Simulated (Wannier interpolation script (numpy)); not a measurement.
# Spin Hall conductivity of AlRu as the cell is strained

AlRu (space group Pm3̄m, No. 221), with a = 2.992 Å. Bands with spin–orbit coupling from PBE in Quantum ESPRESSO were turned into Wannier functions on 5 × 5 × 5 k-points and interpolated to 105 × 105 × 105 for the sum, with Fermi occupations at 300 K. σ^z_xy is the flow along x of spin along z, driven by a field along y. Values are in (ħ/e) S/cm and double in the other common unit, ħ/2e. The other runs scale all edges of this cell.

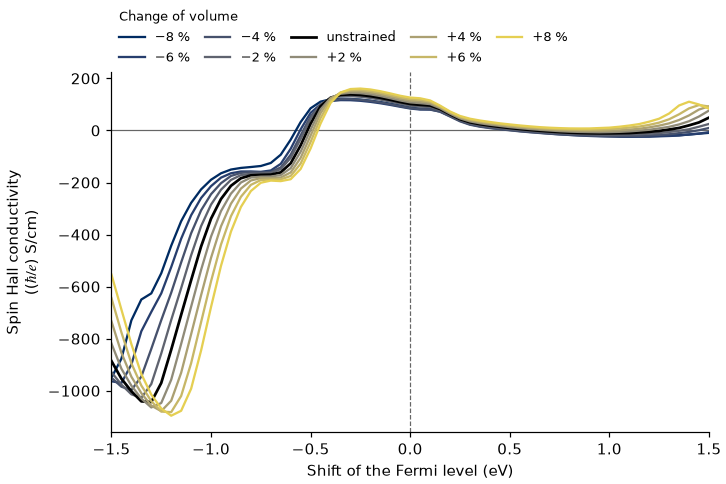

| change of volume | cell volume (Å³) | spin Hall conductivity σ^z_xy at the Fermi level ((ħ/e) S/cm) |
| --- | --- | --- |
| −8 % | 24.63 | 88 |
| −6 % | 25.17 | 84 |
| −4 % | 25.70 | 86 |
| −2 % | 26.24 | 95 |
| unstrained | 26.77 | 102 |
| +2 % | 27.31 | 108 |
| +4 % | 27.84 | 114 |
| +6 % | 28.38 | 120 |
| +8 % | 28.92 | 126 |

At the Fermi level the spin Hall conductivity σ^z_xy goes from 88 to 126 (ħ/e) S/cm from the first run of the table to the last, though not steadily. Each curve has its own Fermi level as zero. The sums over the strained cells run over 100 × 100 × 100, 105 × 105 × 105 or 110 × 110 × 110 points. This is the intrinsic part alone; skew scattering and side jump are left out.

Unless a measurement is named, the values are calculated.

Wall times in the study that this comes from, which may hold more runs than are used here (PBE, spin-orbit, AlRu, 2 atoms, cutoff 966 eV), on shared hosts:

| program | run | k-mesh | hardware | runs | wall time |
| --- | --- | --- | --- | --- | --- |
| Quantum ESPRESSO's pw.x | SCF | 7×7×7 | 8 MPI ranks of Arm Neoverse V2 | 9 | 4.3 to 4.8 s each |
| Quantum ESPRESSO's pw.x | states at fixed density | 5×5×5 | 8 MPI ranks of Arm Neoverse V2 | 9 | 38 to 44 s each |
| Wannier interpolation script | sums over meshes up to 105×105×105 | 5×5×5 | 8 threads of Arm Neoverse V2 | 7 | 16 to 19 s each |
| Wannier interpolation script | sums over meshes up to 110×110×110 | 5×5×5 | 8 threads of Arm Neoverse V2 | 1 | 21 s |
| Wannier interpolation script | sums over meshes up to 100×100×100 | 5×5×5 | 8 threads of Arm Neoverse V2 | 1 | 17 s |

Each time is that of one step. Some steps read the files of earlier runs, which need not all be listed here.
